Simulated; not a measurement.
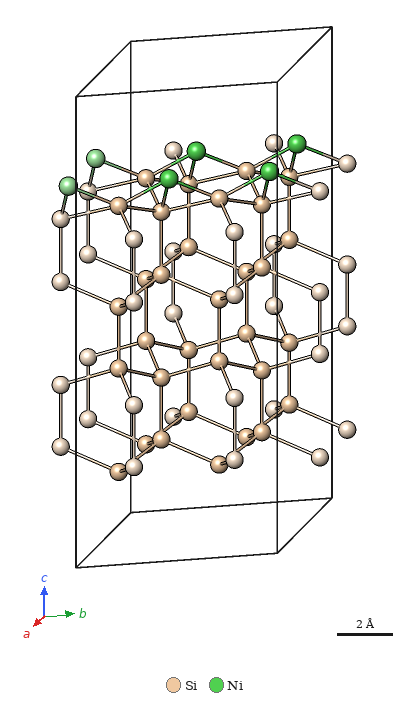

Figure 1. The starting structure (ball-and-stick view of the 2 × 2 repeat of the cell, with the vacuum cut short, seen slightly off an axis; neighbours outside the cell are drawn fainter). Near neighbours in the crystal (not all of them lie inside the picture): Si has 3 Si at 2.36 Å; Si has 4 Si at 2.36 to 2.43 Å; Si has 1 Ni at 1.93 Å and 4 Si at 2.32 to 2.43 Å; Si has 2 Ni at 2.13 Å and 3 Si at 2.32 Å; Ni has 3 Si at 1.93 to 2.13 Å.

# Geometry relaxation of NiSi₈ (part 1 of 2)

System: NiSi₈ (slab, 9 atoms in the cell).
Method: DFT PBE, scalar-relativistic, plane waves, PAW, PAW set soft_1, spin-polarised.

The structure derives from a Materials Project entry. The input holds or restrains some coordinates.

**Input file**
```yaml
crystal:
  lattice:
    - [3.8510822046, 0.0, 0.0]
    - [-1.9255411023, 3.3351350213, 0.0]
    - [0.0, 0.0, 25.7458743228]
  atoms:
    - { symbol: Si, position: [0.6666666667, 0.3333333333, 0.1553646984] }
    - { symbol: Si, position: [0.3333333333, 0.6666666667, 0.1864797866] }
    - { symbol: Si, position: [0.3333333333, 0.6666666667, 0.2789705434] }
    - { symbol: Si, position: [0.6666666667, 0.3333333333, 0.3100856316] }
    - { symbol: Si, position: [0.6666666667, 0.3333333333, 0.4023777062] }
    - { symbol: Si, position: [0.3333333333, 0.6666666667, 0.4328816134] }
    - { symbol: Si, position: [0.3333333333, 0.6666666667, 0.5270845163] }
    - { symbol: Si, position: [0.6666666667, 0.3333333333, 0.553326492] }
    - { symbol: Ni, position: [0.6666666667, 0.8333333333, 0.5882835492], spin: 2.0 }
basis:
  ecutwfc: 420
kpoints:
  mp_grid: { grid: [9, 9, 1] }
hamiltonian:
  xc: pbe
  pseudopotentials: { kind: paw, paw: { folder: soft_1 } }
scf:
  occupations: { method: gaussian, width: 0.05 }
output:
  forces: true
  eigenvalues: true
  populations: true
magnetization:
  spin_polarized: true
relax:
  adjacent_minimum: "off"
  f_tol: 0.025
  max_steps: 30
  constraints: [{ sites: [0, 1, 2, 3, 4, 5] }, { sites: [8], fix: xy }]
efield:
  axis: 3
  dipole_correction: true
  ramp_width: 0.04
```

Run on 2 threads of Arm Neoverse N1, 98 GiB of memory available, shared host.

Launch command:
```bash
dft run input.yaml --threads 2 --pin off --max-ram 6144MiB --backend cpu --events-out ev --progress --plain --runs-dir out
```

**Log**
```
Engine: dft, aarch64-unknown-linux-gnu
Pseudopotentials: kind: paw
Pseudopotential: Si, paw, valence charge 4, recommended cutoff 420 eV (normal), [file]
Pseudopotential: Ni, paw, valence charge 18, recommended cutoff 420 eV (normal), [file]
Functional definition: PBE
  parameter kappa = 0.804
  parameter beta = 0.06672455060314922
  exchange = pbe_x(kappa = kappa, mu = beta*pi^2/3)
  correlation = pbe_c(beta = beta)
Crystal: 9 atoms, lattice volume = 330.677 Å³
Basis set: ecut = 420 eV, 6447 PW (Γ), exchange–correlation on 54×54×360 points (8 copies of the dense FFT grid, shifted against one another)
Bands: 35, of which v1, the nominal top of the filled ones, is band 25 counted from 1 (24 counted from 0)
Symmetry: 2 space group operations
k-points: 25 of 81 (time reversal used)
Non-local potential: Si, projectors of the file, l = 0: 2, l = 1: 2, l = 2: 1
Non-local potential: Ni, projectors of the file, l = 0: 3, l = 1: 2, l = 2: 3, l = 3: 1
PAW form: soft (Blöchl's): semilocal exchange-correlation on the pseudo side does not see the compensation charge
PAW one-centre angular grid: Si, 110 points (default); XC on 64 Gauss nodes
PAW one-centre angular grid: Ni, 590 points (default); XC on 64 Gauss nodes
Initial density: superposition of atomic densities (neutral atoms: chi_scale 0, normalization atom)
Starting moments: Σ|m| = 2 μB on 1 of 9 sites
Initial wavefunctions: pseudopotential atomic-orbital guess
Functional: x = pbe(κ = 0.804, μ = 0.2195149727645171), c = pbe(β = 0.06672455060314922)
SCF iter   1: F=—  HF=-10920.480170 eV  |F-HF|=—  |Δ(HF+E_count)|=         —  Δρ=2.89e-2 (↑2.72e-2 ↓2.89e-2)  dr2=8.35e0  dr2_m=1.45e0  M=0.971 μB ∫|m|=1.347 μB  β_m=0.58  ethr=3.10e-3  p=0.000 e·Å  D=1.42e-6 V/Å  ΔV_dip=-0.00 eV  dr2_dipole=4.94e-1  V_vac-E_F(+/−)=6.33/6.33 eV  ⟨swp⟩=10.6  Hψ=11707  notcnv=0  defer=10
Mixer restart at iter 1: flushing history
efield: sawtooth ramp at fractional position 0.8518 (placed from the atoms, in the widest stretch of the axis that holds none; the zero of the levels goes with the place), width 0.0400; the density the first Hamiltonian is built on has a dipole p = 0.000 e·Å; the dipole correction subtracts the counter field D = 1.42e-6 V/Å, which shifts the + side's vacuum level by -0.00 eV against the − side's; the planar-averaged density in the ramp window peaks in size at 5.3e-6 e/Å³
preconditioner: auto → LDOS  [metal: Δε(μ)=0.013 eV  Ē_g=7.370 eV  σ=0.050 eV  W_gap=0.14  n_scr=46 (ndim 8)  ℏωp=13.2 eV  f_vac=0.414  D(μ)=7.05/eV (n_scr^D=46)]
spin=Collinear: LDOS preconditioning applied to the charge; magnetization (m = ρ↑ − ρ↓) channel mixes plain (no charge-response kernel on spin).
SCF iter   2: F=—  HF=-10920.584882 eV  |F-HF|=—  |Δ(HF+E_count)|=   1.05e-1  Δρ=1.75e-2 (↑1.75e-2 ↓1.75e-2)  dr2=4.70e0  dr2_m=5.19e-1  M=0.919 μB ∫|m|=1.294 μB  β_m=0.56  ethr=3.10e-3  p=0.050 e·Å  D=2.74e-2 V/Å  ΔV_dip=-0.71 eV  dr2_dipole=1.04e0  V_vac-E_F(+/−)=5.38/6.09 eV  ⟨swp⟩=3.0  Hψ=3487  notcnv=0  defer=164
density mixer auto → msr1: a metal under ldos (density of states about μ 0.85 of a free-electron gas's, 46 screened modes)
SCF iter   3: F=—  HF=-10921.740254 eV  |F-HF|=—  |Δ(HF+E_count)|=    1.16e0  Δρ=8.04e-3 (↑5.44e-3 ↓8.04e-3)  dr2=2.44e0  dr2_m=1.04e-1  M=0.906 μB ∫|m|=1.120 μB  β_m=0.78  ethr=3.10e-3  p=0.081 e·Å  D=4.44e-2 V/Å  ΔV_dip=-1.14 eV  dr2_dipole=1.96e0  V_vac-E_F(+/−)=4.36/5.51 eV  ⟨swp⟩=3.2  Hψ=3542  notcnv=0  defer=167
SCF iter   4: F=—  HF=-10922.145291 eV  |F-HF|=—  |Δ(HF+E_count)|=   4.05e-1  Δρ=7.99e-3 (↑7.99e-3 ↓2.92e-3)  dr2=1.64e-1  dr2_m=7.94e-2  M=1.020 μB ∫|m|=1.104 μB  β_m=0.89  ethr=3.10e-3  p=0.028 e·Å  D=1.55e-2 V/Å  ΔV_dip=-0.40 eV  dr2_dipole=2.37e-6  V_vac-E_F(+/−)=4.62/5.02 eV  ⟨swp⟩=2.5  Hψ=2735  notcnv=0  defer=145
SCF iter   5: F=—  HF=-10922.226876 eV  |F-HF|=—  |Δ(HF+E_count)|=         —  Δρ=7.30e-3 (↑1.87e-3 ↓7.30e-3)  dr2=1.26e-1  dr2_m=4.81e-2  M=0.920 μB ∫|m|=0.968 μB  β_m=0.89  ethr=3.29e-4  p=0.014 e·Å  D=7.43e-3 V/Å  ΔV_dip=-0.19 eV  dr2_dipole=1.08e-2  V_vac-E_F(+/−)=4.57/4.76 eV  ⟨swp⟩=3.0  Hψ=3346  notcnv=0  defer=152
SCF iter   6: F=—  HF=-10922.254858 eV  |F-HF|=—  |Δ(HF+E_count)|=   2.80e-2  Δρ=6.92e-3 (↑6.92e-3 ↓5.09e-3)  dr2=2.95e-1  dr2_m=4.25e-3  M=0.831 μB ∫|m|=0.912 μB  β_m=0.72  ethr=2.51e-4  p=0.025 e·Å  D=1.36e-2 V/Å  ΔV_dip=-0.35 eV  dr2_dipole=1.67e-3  V_vac-E_F(+/−)=4.42/4.77 eV  ⟨swp⟩=3.1  Hψ=3840  notcnv=0  defer=152
SCF iter   7: F=—  HF=-10922.208208 eV  |F-HF|=—  |Δ(HF+E_count)|=   4.67e-2  Δρ=1.18e-3 (↑1.18e-3 ↓1.09e-3)  dr2=1.33e-2  dr2_m=3.21e-3  M=0.805 μB ∫|m|=0.914 μB  β_m=0.85  ethr=2.51e-4  p=0.018 e·Å  D=9.70e-3 V/Å  ΔV_dip=-0.25 eV  dr2_dipole=5.15e-5  V_vac-E_F(+/−)=4.49/4.74 eV  ⟨swp⟩=2.1  Hψ=3565  notcnv=0  defer=152
SCF iter   8: F=—  HF=-10922.218520 eV  |F-HF|=—  |Δ(HF+E_count)|=   1.03e-2  Δρ=1.66e-3 (↑1.66e-3 ↓4.14e-4)  dr2=7.01e-3  dr2_m=2.33e-3  M=0.702 μB ∫|m|=1.007 μB  β_m=0.91  ethr=2.65e-5  p=0.016 e·Å  D=8.91e-3 V/Å  ΔV_dip=-0.23 eV  dr2_dipole=1.98e-4  V_vac-E_F(+/−)=4.47/4.70 eV  ⟨swp⟩=2.1  Hψ=3035  notcnv=0  defer=152
SCF iter   9: F=—  HF=-10922.220657 eV  |F-HF|=—  |Δ(HF+E_count)|=   2.14e-3  Δρ=4.12e-4 (↑2.14e-4 ↓4.12e-4)  dr2=1.46e-3  dr2_m=1.72e-4  M=0.611 μB ∫|m|=1.120 μB  β_m=0.93  ethr=1.40e-5  p=0.012 e·Å  D=6.76e-3 V/Å  ΔV_dip=-0.17 eV  dr2_dipole=6.25e-4  V_vac-E_F(+/−)=4.50/4.68 eV  ⟨swp⟩=2.2  Hψ=3104  notcnv=0  defer=152
SCF iter  10: F=—  HF=-10922.220775 eV  |F-HF|=—  |Δ(HF+E_count)|=   1.18e-4  Δρ=1.59e-4 (↑1.59e-4 ↓1.55e-4)  dr2=8.51e-4  dr2_m=6.39e-5  M=0.599 μB ∫|m|=1.129 μB  β_m=0.95  ethr=2.92e-6  p=0.012 e·Å  D=6.81e-3 V/Å  ΔV_dip=-0.18 eV  dr2_dipole=5.69e-4  V_vac-E_F(+/−)=4.50/4.67 eV  ⟨swp⟩=2.5  Hψ=2669  notcnv=0  defer=152
SCF iter  11: F=—  HF=-10922.220788 eV  |F-HF|=—  |Δ(HF+E_count)|=   1.30e-5  Δρ=9.81e-5 (↑9.81e-5 ↓4.00e-5)  dr2=2.41e-4  dr2_m=9.73e-6  M=0.592 μB ∫|m|=1.137 μB  β_m=0.91  ethr=1.70e-6  p=0.013 e·Å  D=6.96e-3 V/Å  ΔV_dip=-0.18 eV  dr2_dipole=1.87e-4  V_vac-E_F(+/−)=4.50/4.68 eV  ⟨swp⟩=1.2  Hψ=1891  notcnv=0  defer=152
SCF iter  12: F=—  HF=-10922.220779 eV  |F-HF|=—  |Δ(HF+E_count)|=   8.54e-6  Δρ=3.61e-5 (↑3.61e-5 ↓3.03e-5)  dr2=7.77e-5  dr2_m=2.13e-6  M=0.589 μB ∫|m|=1.140 μB  β_m=0.85  ethr=4.81e-7  p=0.013 e·Å  D=7.28e-3 V/Å  ΔV_dip=-0.19 eV  dr2_dipole=3.42e-5  V_vac-E_F(+/−)=4.50/4.69 eV  ⟨swp⟩=2.3  Hψ=2319  notcnv=0  defer=152
SCF iter  13: F=—  HF=-10922.220779 eV  |F-HF|=—  |Δ(HF+E_count)|=   4.92e-7  Δρ=2.37e-5 (↑2.37e-5 ↓1.12e-5)  dr2=6.47e-6  dr2_m=6.55e-7  M=0.591 μB ∫|m|=1.138 μB  β_m=0.73  ethr=1.55e-7  p=0.013 e·Å  D=7.31e-3 V/Å  ΔV_dip=-0.19 eV  dr2_dipole=1.81e-6  V_vac-E_F(+/−)=4.50/4.69 eV  ⟨swp⟩=2.1  Hψ=2267  notcnv=0  defer=152
SCF iter  14: F=—  HF=-10922.220779 eV  |F-HF|=—  |Δ(HF+E_count)|=   4.65e-7  Δρ=5.54e-6 (↑4.54e-6 ↓5.54e-6)  dr2=3.55e-7  dr2_m=6.28e-8  M=0.591 μB ∫|m|=1.139 μB  β_m=0.70  ethr=1.29e-8  p=0.013 e·Å  D=7.37e-3 V/Å  ΔV_dip=-0.19 eV  dr2_dipole=2.10e-7  V_vac-E_F(+/−)=4.50/4.69 eV  ⟨swp⟩=2.1  Hψ=2631  notcnv=0  defer=152
SCF iter  15: F=-10922.220779 eV  HF=-10922.220779 eV  |F-HF|=1.25e-9  |Δ(HF+E_count)|=   3.18e-7  Δρ=2.11e-6 (↑1.86e-6 ↓2.11e-6)  dr2=3.96e-8  dr2_m=1.04e-8  M=0.591 μB ∫|m|=1.139 μB  ethr=7.09e-10  p=0.013 e·Å  D=7.34e-3 V/Å  ΔV_dip=-0.19 eV  dr2_dipole=3.16e-8  V_vac-E_F(+/−)=4.50/4.69 eV  ⟨swp⟩=14.0  Hψ=9456  notcnv=0
SCF 1 converged in 15 iterations: F = -10922.220779 eV  dr2 = 3.96e-8
  greatest PAW one-centre occupation: 1.001 electrons in one spin orbital (limit 2), on the Ni atom at site 8 (counted from 0), in its partial waves of l = 1
relax step   1: F+E_penalty+E_count = -10922.22077935 eV  Δ(F+E_penalty+E_count) = +0.000e0 eV  max|allowed force component| = 4.513e0 eV/Å  Δτ_max = 0.0000 Å  (15 SCF iters, dr2 threshold 1.56e-5 eV, accepted)
Initial density: handed on by an earlier stage of this run
Starting moments: Σ|m| = 2 μB on 1 of 9 sites; this step starts from the density that it was given
Initial wavefunctions: those handed on with the density
iter 1 solved again at ethr=1.89e-3 eV; its pass at ethr=3.10e-3 eV (dr2=9.44e-1 eV) is discarded
SCF iter   1: F=—  HF=-10922.324376 eV  |F-HF|=—  |Δ(HF+E_count)|=         —  Δρ=2.63e-2 (↑2.01e-2 ↓2.63e-2)  dr2=9.63e-1  dr2_m=1.49e0  M=0.631 μB ∫|m|=1.103 μB  β_m=1.00  ethr=1.89e-3  p=0.013 e·Å  D=7.34e-3 V/Å  ΔV_dip=-0.19 eV  dr2_dipole=1.33e-1  V_vac-E_F(+/−)=4.55/4.74 eV  ⟨swp⟩=1.0  Hψ=7530  notcnv=0  defer=59
efield: sawtooth ramp at fractional position 0.8518 (handed on by an earlier solve), width 0.0400; the density the first Hamiltonian is built on has a dipole p = 0.013 e·Å; the dipole correction subtracts the counter field D = 7.34e-3 V/Å, which shifts the + side's vacuum level by -0.19 eV against the − side's; the planar-averaged density in the ramp window peaks in size at 5.7e-6 e/Å³
preconditioner: auto → LDOS  [metal: Δε(μ)=0.007 eV  Ē_g=6.983 eV  σ=0.050 eV  W_gap=0.08  n_scr=46 (ndim 8)  ℏωp=13.2 eV  f_vac=0.420  D(μ)=3.59/eV (n_scr^D=10)]
spin=Collinear: LDOS preconditioning applied to the charge; magnetization (m = ρ↑ − ρ↓) channel mixes plain (no charge-response kernel on spin).
SCF iter   2: F=—  HF=-10922.850343 eV  |F-HF|=—  |Δ(HF+E_count)|=   5.26e-1  Δρ=4.32e-3 (↑3.52e-3 ↓4.32e-3)  dr2=3.39e-1  dr2_m=1.25e-3  M=0.633 μB ∫|m|=1.111 μB  β_m=0.31  ethr=1.89e-3  p=0.011 e·Å  D=5.75e-3 V/Å  ΔV_dip=-0.15 eV  dr2_dipole=5.04e-2  V_vac-E_F(+/−)=4.55/4.70 eV  ⟨swp⟩=1.7  Hψ=2550  notcnv=0  defer=101
density mixer auto → msr1: a metal under ldos (density of states about μ 0.84 of a free-electron gas's, 46 screened modes)
SCF iter   3: F=—  HF=-10922.816939 eV  |F-HF|=—  |Δ(HF+E_count)|=   3.34e-2  Δρ=2.82e-3 (↑2.82e-3 ↓2.54e-3)  dr2=1.27e-1  dr2_m=6.89e-3  M=0.630 μB ∫|m|=1.114 μB  β_m=0.53  ethr=6.78e-4  p=0.009 e·Å  D=5.03e-3 V/Å  ΔV_dip=-0.13 eV  dr2_dipole=1.68e-2  V_vac-E_F(+/−)=4.54/4.67 eV  ⟨swp⟩=1.6  Hψ=1803  notcnv=0  defer=164
SCF iter   4: F=—  HF=-10922.809120 eV  |F-HF|=—  |Δ(HF+E_count)|=   7.82e-3  Δρ=4.83e-4 (↑3.77e-4 ↓4.83e-4)  dr2=2.16e-3  dr2_m=2.29e-4  M=0.622 μB ∫|m|=1.122 μB  β_m=0.62  ethr=2.54e-4  p=0.010 e·Å  D=5.59e-3 V/Å  ΔV_dip=-0.14 eV  dr2_dipole=1.12e-4  V_vac-E_F(+/−)=4.50/4.65 eV  ⟨swp⟩=2.6  Hψ=2513  notcnv=0  defer=160
SCF iter   5: F=—  HF=-10922.811731 eV  |F-HF|=—  |Δ(HF+E_count)|=   2.61e-3  Δρ=3.33e-4 (↑3.33e-4 ↓1.17e-4)  dr2=3.66e-4  dr2_m=6.35e-5  M=0.620 μB ∫|m|=1.128 μB  β_m=0.77  ethr=4.31e-6  p=0.012 e·Å  D=6.65e-3 V/Å  ΔV_dip=-0.17 eV  dr2_dipole=7.39e-5  V_vac-E_F(+/−)=4.48/4.65 eV  ⟨swp⟩=2.6  Hψ=3197  notcnv=0  defer=154
SCF iter   6: F=—  HF=-10922.812095 eV  |F-HF|=—  |Δ(HF+E_count)|=   3.63e-4  Δρ=2.82e-4 (↑1.63e-4 ↓2.82e-4)  dr2=3.53e-4  dr2_m=1.24e-5  M=0.617 μB ∫|m|=1.131 μB  β_m=0.62  ethr=7.32e-7  p=0.013 e·Å  D=7.00e-3 V/Å  ΔV_dip=-0.18 eV  dr2_dipole=3.56e-6  V_vac-E_F(+/−)=4.48/4.66 eV  ⟨swp⟩=2.0  Hψ=3014  notcnv=0  defer=154
SCF iter   7: F=—  HF=-10922.812002 eV  |F-HF|=—  |Δ(HF+E_count)|=   9.29e-5  Δρ=4.95e-5 (↑4.95e-5 ↓4.47e-5)  dr2=3.62e-6  dr2_m=6.26e-6  M=0.617 μB ∫|m|=1.132 μB  β_m=0.81  ethr=7.07e-7  p=0.013 e·Å  D=7.26e-3 V/Å  ΔV_dip=-0.19 eV  dr2_dipole=5.08e-9  V_vac-E_F(+/−)=4.47/4.66 eV  ⟨swp⟩=2.0  Hψ=2306  notcnv=0  defer=154
SCF iter   8: F=-10922.812007 eV  HF=-10922.812012 eV  |F-HF|=5.05e-6  |Δ(HF+E_count)|=   1.01e-5  Δρ=2.68e-5 (↑1.42e-5 ↓2.68e-5)  dr2=5.43e-6  dr2_m=1.88e-7  M=0.616 μB ∫|m|=1.134 μB  ethr=7.25e-9  p=0.013 e·Å  D=7.34e-3 V/Å  ΔV_dip=-0.19 eV  dr2_dipole=8.64e-7  V_vac-E_F(+/−)=4.47/4.66 eV  ⟨swp⟩=11.0  Hψ=9141  notcnv=0
SCF 2 converged in 8 iterations: F = -10922.812007 eV  dr2 = 5.43e-6
relax step   2: F+E_penalty+E_count = -10922.81200670 eV  Δ(F+E_penalty+E_count) = -5.912e-1 eV  max|allowed force component| = 1.869e0 eV/Å  Δτ_max = 0.1445 Å  (8 SCF iters, dr2 threshold 1.00e-4 eV, accepted)
[... from here on the SCF iterations and repeated set-up lines of each step are left out, up to the last step ...]
SCF 3 converged in 9 iterations: F = -10923.002109 eV  dr2 = 1.50e-5
relax step   3: F+E_penalty+E_count = -10923.00210950 eV  Δ(F+E_penalty+E_count) = -1.901e-1 eV  max|allowed force component| = 5.314e-1 eV/Å  Δτ_max = 0.2000 Å  (9 SCF iters, dr2 threshold 1.00e-4 eV, accepted)
SCF 4 converged in 11 iterations: F = -10923.013041 eV  dr2 = 1.43e-7
relax step   4: F+E_penalty+E_count = -10923.01304063 eV  Δ(F+E_penalty+E_count) = -1.093e-2 eV  max|allowed force component| = 3.785e-1 eV/Å  Δτ_max = 0.1773 Å  (11 SCF iters, dr2 threshold 2.28e-5 eV, accepted)
SCF 5 converged in 9 iterations: F = -10923.025083 eV  dr2 = 1.12e-7
relax step   5: F+E_penalty+E_count = -10923.02508296 eV  Δ(F+E_penalty+E_count) = -1.204e-2 eV  max|allowed force component| = 5.458e-2 eV/Å  Δτ_max = 0.0561 Å  (9 SCF iters, dr2 threshold 1.16e-5 eV, accepted)
SCF 6 converged in 11 iterations: F = -10923.025928 eV  dr2 = 5.98e-9
relax step   6: F+E_penalty+E_count = -10923.02592769 eV  Δ(F+E_penalty+E_count) = -8.447e-4 eV  max|allowed force component| = 2.461e-2 eV/Å  Δτ_max = 0.0366 Å  (11 SCF iters, accepted)
SCF 7 converged in 11 iterations: F = -10923.026315 eV  dr2 = 2.87e-8
relax step   7: F+E_penalty+E_count = -10923.02631486 eV  Δ(F+E_penalty+E_count) = -3.872e-4 eV  max|allowed force component| = 1.005e-1 eV/Å  Δτ_max = 0.1325 Å  (11 SCF iters, accepted)
SCF 8 converged in 8 iterations: F = -10923.027171 eV  dr2 = 2.47e-7
relax step   8: F+E_penalty+E_count = -10923.02717087 eV  Δ(F+E_penalty+E_count) = -8.560e-4 eV  max|allowed force component| = 6.276e-3 eV/Å  Δτ_max = 0.0103 Å  (8 SCF iters, dr2 threshold 2.06e-6 eV, accepted)
iter 1 solved again at ethr=5.05e-11 eV; its pass at ethr=3.10e-3 eV (dr2=2.53e-8 eV) is discarded
SCF iter   1: F=—  HF=-10923.027171 eV  |F-HF|=—  |Δ(HF+E_count)|=         —  Δρ=1.48e-6 (↑1.09e-6 ↓1.48e-6)  dr2=2.53e-8  dr2_m=4.37e-9  M=0.618 μB ∫|m|=1.189 μB  β_m=1.00  ethr=5.05e-11  p=0.014 e·Å  D=7.93e-3 V/Å  ΔV_dip=-0.20 eV  dr2_dipole=1.95e-8  V_vac-E_F(+/−)=4.44/4.65 eV  ⟨swp⟩=1.0  Hψ=4700  notcnv=0
efield: sawtooth ramp at fractional position 0.8518 (handed on by an earlier solve), width 0.0400; the density the first Hamiltonian is built on has a dipole p = 0.014 e·Å; the dipole correction subtracts the counter field D = 7.93e-3 V/Å, which shifts the + side's vacuum level by -0.20 eV against the − side's; the planar-averaged density in the ramp window peaks in size at 5.1e-6 e/Å³
preconditioner: auto → LDOS  [metal: Δε(μ)=0.026 eV  Ē_g=6.838 eV  σ=0.050 eV  W_gap=0.29  n_scr=14 (ndim 8)  ℏωp=13.2 eV  f_vac=0.412  D(μ)=3.22/eV (n_scr^D=10)]
spin=Collinear: LDOS preconditioning applied to the charge; magnetization (m = ρ↑ − ρ↓) channel mixes plain (no charge-response kernel on spin).
SCF iter   2: F=—  HF=-10923.027171 eV  |F-HF|=—  |Δ(HF+E_count)|=   8.15e-9  Δρ=2.22e-6 (↑2.22e-6 ↓1.43e-6)  dr2=1.26e-7  dr2_m=5.27e-10  M=0.618 μB ∫|m|=1.189 μB  β_m=0.52  ethr=5.05e-11  p=0.014 e·Å  D=7.93e-3 V/Å  ΔV_dip=-0.20 eV  dr2_dipole=7.87e-8  V_vac-E_F(+/−)=4.44/4.65 eV  ⟨swp⟩=1.0  Hψ=1750  notcnv=0
density mixer auto → msr1: a metal under ldos (density of states about μ 0.91 of a free-electron gas's, 46 screened modes)
iter 3 did not close the SCF: its close was put off for a magnetic moment that had not settled (scf_convergence_deferred on its scf_iter line)
SCF iter   3: F=-10923.027171 eV  HF=-10923.027171 eV  |F-HF|=1.83e-8  |Δ(HF+E_count)|=  4.71e-10  Δρ=1.22e-6 (↑1.22e-6 ↓1.68e-7)  dr2=1.27e-8  dr2_m=1.12e-9  M=0.618 μB ∫|m|=1.189 μB  β_m=0.76  ethr=5.05e-11  p=0.015 e·Å  D=7.94e-3 V/Å  ΔV_dip=-0.20 eV  dr2_dipole=7.68e-9  V_vac-E_F(+/−)=4.44/4.65 eV  ⟨swp⟩=2.1  Hψ=4864  notcnv=0
SCF iter   4: F=-10923.027171 eV  HF=-10923.027171 eV  |F-HF|=3.49e-10  |Δ(HF+E_count)|=   1.09e-9  Δρ=1.08e-7 (↑8.67e-8 ↓1.08e-7)  dr2=4.16e-10  dr2_m=7.07e-12  M=0.618 μB ∫|m|=1.189 μB  ethr=2.54e-11  p=0.015 e·Å  D=7.94e-3 V/Å  ΔV_dip=-0.20 eV  dr2_dipole=7.43e-12  V_vac-E_F(+/−)=4.44/4.65 eV  ⟨swp⟩=2.0  Hψ=4520  notcnv=0
SCF 9 converged in 4 iterations: F = -10923.027171 eV  dr2 = 4.16e-10
relax step   9: F+E_penalty+E_count = -10923.02717125 eV  Δ(F+E_penalty+E_count) = -3.827e-7 eV  max|allowed force component| = 6.283e-3 eV/Å  Δτ_max = 0.0000 Å  (4 SCF iters, accepted)
```

Timing: the PBE relaxation behind this (9 atoms in its input) took 11 min (wall time) on 2 threads of Arm Neoverse N1. The machine was shared, and the program was a development build.
